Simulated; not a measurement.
# Band structure of In

A slab with the composition In, 16.9 Å thick, a = 3.251 Å in the plane. The plot shows bands taken from a PBEsol calculation with spin–orbit coupling by the program (a plane-wave cutoff of 420 eV and 12 × 12 × 1 k-points). Zero is the Fermi level.

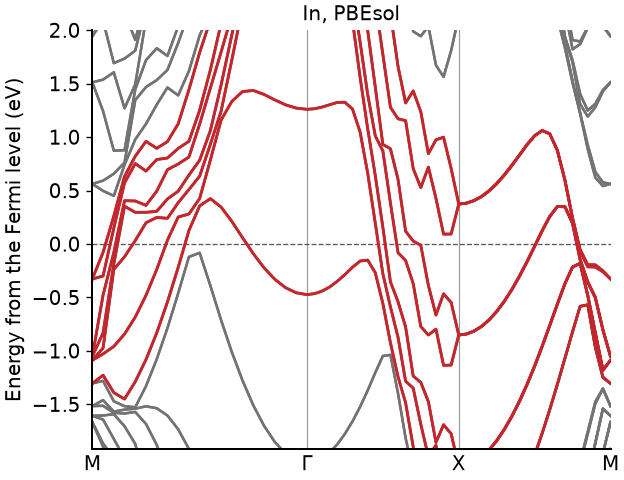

There is no gap: seven bands pass through the Fermi level on the path, each holding both spins. The lowest of them runs from −3.01 eV at X to 0.42 eV between Γ and M (about 45 % of the way from Γ). Another, higher up, runs from −2.34 eV between X and Γ (about 5 % of the way from X) to 1.44 eV between Γ and M (about 25 % of the way from Γ).

Run time: 6.4 min on 4 threads of Arm Neoverse V2, shared host (SCF and bands, PBEsol, spin-orbit, In, 8 atoms, k-mesh 12×12×1, cutoff 420 eV).
